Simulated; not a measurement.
# Atomic motion in the optical modes of Sc₃InC

Sc₃InC, cubic, space group Pm3̄m (No. 221); a = 4.502 Å. Drawn are two of the zone-centre modes. The arrows give direction and relative size of each atom's displacement. Modes computed with PBEsol by linear response (a plane-wave cutoff of 420 eV and 8 × 8 × 8 k-points), at the computed lattice constants.

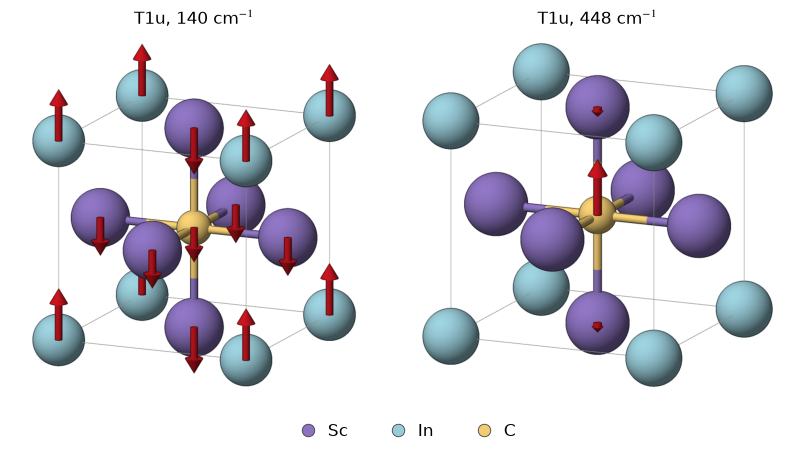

The T1u mode at 140 cm⁻¹ is threefold, so the motion can also point elsewhere; in it In has 56 % of the kinetic energy. The T1u mode at 448 cm⁻¹ is threefold, so the motion can also point elsewhere; in it the In atom stays at rest and the Sc atoms and the C atom move.

The structure is taken as given: this run doesn't tell whether it is the form that the compound takes at room conditions.

Run time: 53 s on 4 threads of Arm Neoverse V1, shared host (DFPT phonons, PBEsol, Sc3InC, 5 atoms, k-mesh 8×8×8, cutoff 420 eV).
